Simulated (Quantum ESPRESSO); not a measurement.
Sr: band-structure run

Sr (Fm-3m, 1 atom in the cell), computed with Kohn-Sham DFT of a periodic cell, r2SCAN, SG15 PBE 1.2, no spin polarisation (Quantum ESPRESSO 7.5).

The structure derives from an entry of the Crystallography Open Database.

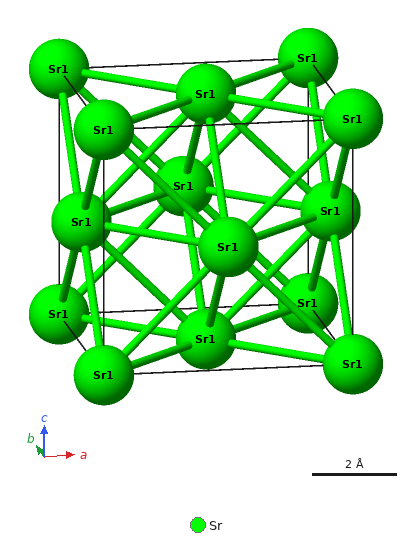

Fig. 1: The structure (ball-and-stick view of the cell 4 times as large as that of the calculation, set on its symmetry axes, seen slightly off an axis; atoms are numbered from 1 in the order of the input).

### Key numbers

```json
{"quantity": "outcome", "value": "converged"}
{"quantity": "space group (tolerance 0.01 Å)", "value": "Fm-3m (225)"}
{"quantity": "electrons treated", "value": "10"}
{"quantity": "free energy", "value": "−847.7103 eV"}
{"quantity": "Fermi energy of the self-consistent step", "value": "4.905 eV"}
{"quantity": "gap on the k-point mesh", "value": "none (metallic)"}
{"quantity": "pressure", "value": "0.02 GPa"}
{"quantity": "largest force (length of the vector)", "value": "under 0.001 eV/Å"}
{"quantity": "hardware", "value": "2 threads of Arm Neoverse V1, 24 GiB of memory available, shared host"}
{"quantity": "wall time", "value": "3.4 min (CPU time 6.9 min)"}
{"quantity": "peak memory", "value": "0.22 GiB"}
```

### Remarks

Further notes kept with the run: potentials made for another functional; eigenvalues not converged. Points of doubt noted for this run: coarse mesh; potentials made for another functional.

### The input
```
&CONTROL
  calculation = 'scf'
  prefix = 'pwscf'
  outdir = './tmp'
  pseudo_dir = './pseudo'
  tprnfor = .true.
  tstress = .true.
  disk_io = 'low'
/
&SYSTEM
  ibrav = 0
  nat = 1
  ntyp = 1
  ecutwfc = 68
  nbnd = 10
  input_dft = 'r2scan'
  occupations = 'smearing'
  smearing = 'fd'
  degauss = 0.00367493
  nosym = .true.
/
&ELECTRONS
  conv_thr = 1d-08
  electron_maxstep = 120
  mixing_beta = 0.5
/
ATOMIC_SPECIES
Sr    87.6200 Sr_ONCV_PBE-1.2.upf
CELL_PARAMETERS angstrom
   0.0000000000    3.0423500000    3.0423500000
   3.0423500000    0.0000000000    3.0423500000
   3.0423500000    3.0423500000    0.0000000000
ATOMIC_POSITIONS angstrom
Sr     0.0000000000    0.0000000000    0.0000000000
K_POINTS automatic
6 6 6 0 0 0
```

### File bands.in
```
&CONTROL
  calculation = 'bands'
  prefix = 'pwscf'
  outdir = './tmp'
  pseudo_dir = './pseudo'
  disk_io = 'low'
  verbosity = 'high'
/
&SYSTEM
  ibrav = 0
  nat = 1
  ntyp = 1
  ecutwfc = 68
  nbnd = 10
  input_dft = 'r2scan'
  occupations = 'smearing'
  smearing = 'fd'
  degauss = 0.00367493
  nosym = .true.
/
&ELECTRONS
  conv_thr = 1d-08
  electron_maxstep = 120
  mixing_beta = 0.5
  diago_full_acc = .true.
  startingwfc = 'random'
/
ATOMIC_SPECIES
Sr    87.6200 Sr_ONCV_PBE-1.2.upf
CELL_PARAMETERS angstrom
   0.0000000000    3.0423500000    3.0423500000
   3.0423500000    0.0000000000    3.0423500000
   3.0423500000    3.0423500000    0.0000000000
ATOMIC_POSITIONS angstrom
Sr     0.0000000000    0.0000000000    0.0000000000
K_POINTS crystal
60
 0.0000000000  0.0000000000  0.0000000000 1
 0.0625000000  0.0000000000  0.0625000000 1
 0.1250000000  0.0000000000  0.1250000000 1
 0.1875000000  0.0000000000  0.1875000000 1
 0.2500000000  0.0000000000  0.2500000000 1
 0.3125000000  0.0000000000  0.3125000000 1
 0.3750000000  0.0000000000  0.3750000000 1
 0.4375000000  0.0000000000  0.4375000000 1
 0.5000000000  0.0000000000  0.5000000000 1
 0.5000000000  0.0625000000  0.5625000000 1
 0.5000000000  0.1250000000  0.6250000000 1
 0.5000000000  0.1875000000  0.6875000000 1
 0.5000000000  0.2500000000  0.7500000000 1
 0.4375000000  0.3125000000  0.7500000000 1
 0.3750000000  0.3750000000  0.7500000000 1
 0.3375000000  0.3375000000  0.6750000000 1
 0.3000000000  0.3000000000  0.6000000000 1
 0.2625000000  0.2625000000  0.5250000000 1
 0.2250000000  0.2250000000  0.4500000000 1
 0.1875000000  0.1875000000  0.3750000000 1
 0.1500000000  0.1500000000  0.3000000000 1
 0.1125000000  0.1125000000  0.2250000000 1
 0.0750000000  0.0750000000  0.1500000000 1
 0.0375000000  0.0375000000  0.0750000000 1
 0.0000000000  0.0000000000  0.0000000000 1
 0.0625000000  0.0625000000  0.0625000000 1
 0.1250000000  0.1250000000  0.1250000000 1
 0.1875000000  0.1875000000  0.1875000000 1
 0.2500000000  0.2500000000  0.2500000000 1
 0.3125000000  0.3125000000  0.3125000000 1
 0.3750000000  0.3750000000  0.3750000000 1
 0.4375000000  0.4375000000  0.4375000000 1
 0.5000000000  0.5000000000  0.5000000000 1
 0.5250000000  0.4500000000  0.5250000000 1
 0.5500000000  0.4000000000  0.5500000000 1
 0.5750000000  0.3500000000  0.5750000000 1
 0.6000000000  0.3000000000  0.6000000000 1
 0.6250000000  0.2500000000  0.6250000000 1
 0.5833333333  0.2500000000  0.6666666667 1
 0.5416666667  0.2500000000  0.7083333333 1
 0.5000000000  0.2500000000  0.7500000000 1
 0.5000000000  0.2857142857  0.7142857143 1
 0.5000000000  0.3214285714  0.6785714286 1
 0.5000000000  0.3571428571  0.6428571429 1
 0.5000000000  0.3928571429  0.6071428571 1
 0.5000000000  0.4285714286  0.5714285714 1
 0.5000000000  0.4642857143  0.5357142857 1
 0.5000000000  0.5000000000  0.5000000000 1
 0.4821428571  0.4821428571  0.5357142857 1
 0.4642857143  0.4642857143  0.5714285714 1
 0.4464285714  0.4464285714  0.6071428571 1
 0.4285714286  0.4285714286  0.6428571429 1
 0.4107142857  0.4107142857  0.6785714286 1
 0.3928571429  0.3928571429  0.7142857143 1
 0.3750000000  0.3750000000  0.7500000000 1
 0.6250000000  0.2500000000  0.6250000000 1
 0.5937500000  0.1875000000  0.5937500000 1
 0.5625000000  0.1250000000  0.5625000000 1
 0.5312500000  0.0625000000  0.5312500000 1
 0.5000000000  0.0000000000  0.5000000000 1
```

Run as:
```bash
OMP_NUM_THREADS=1 mpirun -n 2 pw.x -nk 2 -in pw.in > pw.out
OMP_NUM_THREADS=1 mpirun -n 2 pw.x -nk 2 -in bands.in > bands.out
```

### The program's output
```
This program is part of the open-source Quantum ESPRESSO suite
     for quantum simulation of materials; please cite
         "P. Giannozzi et al., J. Phys.:Condens. Matter 21 395502 (2009);
         "P. Giannozzi et al., J. Phys.:Condens. Matter 29 465901 (2017);
         "P. Giannozzi et al., J. Chem. Phys. 152 154105 (2020);
          URL
     in publications or presentations arising from this work. More details at

     IMPORTANT: XC functional enforced from input :
     Exchange-correlation= R2SCAN
                           (   0   0   0   0   0 497 498)
     Any further DFT definition will be discarded
     Please, verify this is what you really want

     K-points division:     npool     =       2
     Subspace diagonalization in iterative solution of the eigenvalue problem:
     a serial algorithm will be used

     G-vector sticks info
     --------------------
     sticks:   dense  smooth     PW     G-vecs:    dense   smooth      PW
     Sum        1237    1237    367                28763    28763    4693

     Using Slab Decomposition

     bravais-lattice index     =            0
     lattice parameter (alat)  =       8.1306  a.u.
     unit-cell volume          =     380.0617 (a.u.)^3
     number of atoms/cell      =            1
     number of atomic types    =            1
     number of electrons       =        10.00
     number of Kohn-Sham states=           10
     kinetic-energy cutoff     =      68.0000  Ry
     charge density cutoff     =     272.0000  Ry
     scf convergence threshold =      1.0E-08
     mixing beta               =       0.5000
     number of iterations used =            8  plain     mixing
     Exchange-correlation= R2SCAN
                           (   0   0   0   0   0 497 498)

     celldm(1)=   8.130608  celldm(2)=   0.000000  celldm(3)=   0.000000
     celldm(4)=   0.000000  celldm(5)=   0.000000  celldm(6)=   0.000000

     crystal axes: (cart. coord. in units of alat)
               a(1) = (   0.000000   0.707107   0.707107 )
               a(2) = (   0.707107   0.000000   0.707107 )
               a(3) = (   0.707107   0.707107   0.000000 )

     reciprocal axes: (cart. coord. in units 2 pi/alat)
               b(1) = ( -0.707107  0.707107  0.707107 )
               b(2) = (  0.707107 -0.707107  0.707107 )
               b(3) = (  0.707107  0.707107 -0.707107 )

     PseudoPot. # 1 for Sr read from file:
     Sr_ONCV_PBE-1.2.upf
     Pseudo is Norm-conserving, Zval = 10.0
     Generated using ONCVPSP code by D. R. Hamann
     Using radial grid of  602 points,  6 beta functions with:
                l(1) =   0
                l(2) =   0
                l(3) =   1
                l(4) =   1
                l(5) =   2
                l(6) =   2

     atomic species   valence    mass     pseudopotential
     Sr               10.00    87.62000     Sr( 1.00)

     No symmetry found

   Cartesian axes

     site n.     atom                  positions (alat units)
         1        Sr     tau(   1) = (   0.0000000   0.0000000   0.0000000  )

     number of k points=   112  Fermi-Dirac smearing, width (Ry)=  0.0037

     Number of k-points >= 100: set verbosity='high' to print them.

     Dense  grid:    28763 G-vectors     FFT dimensions: (  45,  45,  45)

     WARNING: libxc functional with ID  497 depends
      on external parameters: check the user_guide of
      QE if you need to modify them or to check their
      default values.

     WARNING: libxc functional with ID  498 depends
      on external parameters: check the user_guide of
      QE if you need to modify them or to check their
      default values.

     Initial potential from superposition of free atoms

     starting charge       9.7192, renormalised to      10.0000
     Starting wfcs are random

     Self-consistent Calculation

     iteration #  1     ecut=    68.00 Ry     beta= 0.50
     Davidson diagonalization with overlap
     ethr =  1.00E-02,  avg # of iterations =  8.5

     total energy              =     -62.29167475 Ry
     estimated scf accuracy    <       1.06393964 Ry

     iteration #  2     ecut=    68.00 Ry     beta= 0.50
     Davidson diagonalization with overlap
     ethr =  1.00E-02,  avg # of iterations =  1.0

     total energy              =     -62.30078625 Ry
     estimated scf accuracy    <       0.25228372 Ry

     iteration #  3     ecut=    68.00 Ry     beta= 0.50
     Davidson diagonalization with overlap
     ethr =  2.52E-03,  avg # of iterations =  1.0

     total energy              =     -62.30500399 Ry
     estimated scf accuracy    <       0.00177182 Ry

     iteration #  4     ecut=    68.00 Ry     beta= 0.50
     Davidson diagonalization with overlap
     ethr =  1.77E-05,  avg # of iterations =  7.4

     total energy              =     -62.30554046 Ry
     estimated scf accuracy    <       0.00014987 Ry

     iteration #  5     ecut=    68.00 Ry     beta= 0.50
     Davidson diagonalization with overlap
     ethr =  1.50E-06,  avg # of iterations =  4.3

     total energy              =     -62.30555599 Ry
     estimated scf accuracy    <       0.00000418 Ry

     iteration #  6     ecut=    68.00 Ry     beta= 0.50
     Davidson diagonalization with overlap
     ethr =  4.18E-08,  avg # of iterations =  2.1

     total energy              =     -62.30555660 Ry
     estimated scf accuracy    <       0.00000038 Ry

     iteration #  7     ecut=    68.00 Ry     beta= 0.50
     Davidson diagonalization with overlap
     ethr =  3.83E-09,  avg # of iterations =  2.0

     total energy              =     -62.30555672 Ry
     estimated scf accuracy    <       0.00000009 Ry

     iteration #  8     ecut=    68.00 Ry     beta= 0.50
     Davidson diagonalization with overlap
     ethr =  8.78E-10,  avg # of iterations =  2.3

     End of self-consistent calculation

     Number of k-points >= 100: set verbosity='high' to print the bands.

     the Fermi energy is     4.9053 ev

!    total energy              =     -62.30555673 Ry
     estimated scf accuracy    <          1.1E-09 Ry
     smearing contrib. (-TS)   =      -0.00144814 Ry
     internal energy E=F+TS    =     -62.30410858 Ry

     The total energy is F=E-TS. E is the sum of the following terms:
     one-electron contribution =     -28.56188805 Ry
     hartree contribution      =      14.74888517 Ry
     xc contribution           =      -8.61724956 Ry
     ewald contribution        =     -39.87385614 Ry

     convergence has been achieved in   8 iterations

     Forces acting on atoms (cartesian axes, Ry/au):

     atom    1 type  1   force =     0.00000000    0.00000000    0.00000000

     Total force =     0.000000     Total SCF correction =     0.000002

     Computing stress (Cartesian axis) and pressure

          total   stress  (Ry/bohr**3)                   (kbar)     P=        0.19
   0.00000130   0.00000000   0.00000001            0.19        0.00        0.00
   0.00000000   0.00000130  -0.00000001            0.00        0.19       -0.00
   0.00000001  -0.00000001   0.00000130            0.00       -0.00        0.19

=------------------------------------------------------------------------------=
   JOB DONE.
=------------------------------------------------------------------------------=
```

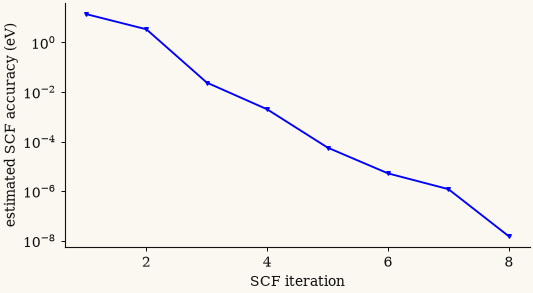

Fig. 2: Convergence of the self-consistent field: estimated SCF accuracy against the iteration. The field takes 8 iterations in all.
